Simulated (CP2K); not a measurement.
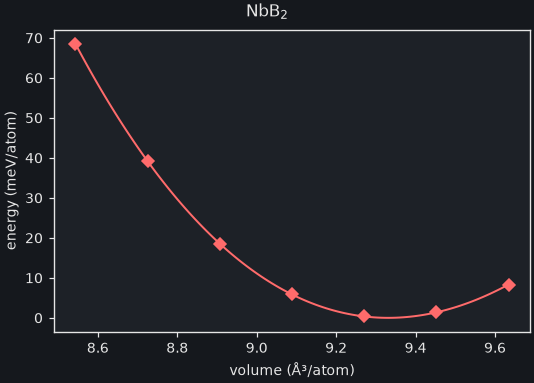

Plotted: energy against volume for NbB₂, space group P6/mmm (No. 191).

Structure:
```cif
data_structure
_symmetry_space_group_name_H-M 'P 1'
_symmetry_Int_Tables_number 1
_cell_length_a 3.0860
_cell_length_b 3.0860
_cell_length_c 3.3060
_cell_angle_alpha 90.000
_cell_angle_beta 90.000
_cell_angle_gamma 120.000
_cell_volume 27.27
loop_
_atom_site_label
_atom_site_type_symbol
_atom_site_fract_x
_atom_site_fract_y
_atom_site_fract_z
_atom_site_occupancy
Nb1 Nb 0.00000 0.00000 0.00000 1
B1 B 0.66667 0.33333 0.50000 1
B2 B 0.33333 0.66667 0.50000 1
```

Method: DFT in Gaussian orbitals with a plane-wave density, no spin polarisation; energies at scaled volumes of the given cell, shape and fractions fixed, counted from the fit's minimum, third-order Birch-Murnaghan fit (CP2K 2026.2). Level: PBE.

- k mesh: 10×10×8
- occupations: Fermi–Dirac
- smearing width: 0.05 eV
- potentials: GTH PBE with UZH TZVP basis
- density cutoff: 6123 eV
- program settings: ngrids 5, basis sets Nb TZVP-MOLOPT-PBE-GTH-q13, basis sets B TZVP-MOLOPT-PBE-GTH-q3, cutoff ry 450 Ry, rel cutoff ry 60 Ry

What equilibrium volume and bulk modulus follow from the curve?

A third-order Birch–Murnaghan fit gives V0 = 9.33 Å³/atom, B0 = 286 GPa and B′ = 3.9.

Note: shape and atomic fractions are frozen while scaling, which makes layered, chain and framework solids too stiff.

Cost: the PBE equation of state behind this (3 atoms in its input) took 12 min (wall time) on one thread of Arm Neoverse V2. The host was shared with other jobs.
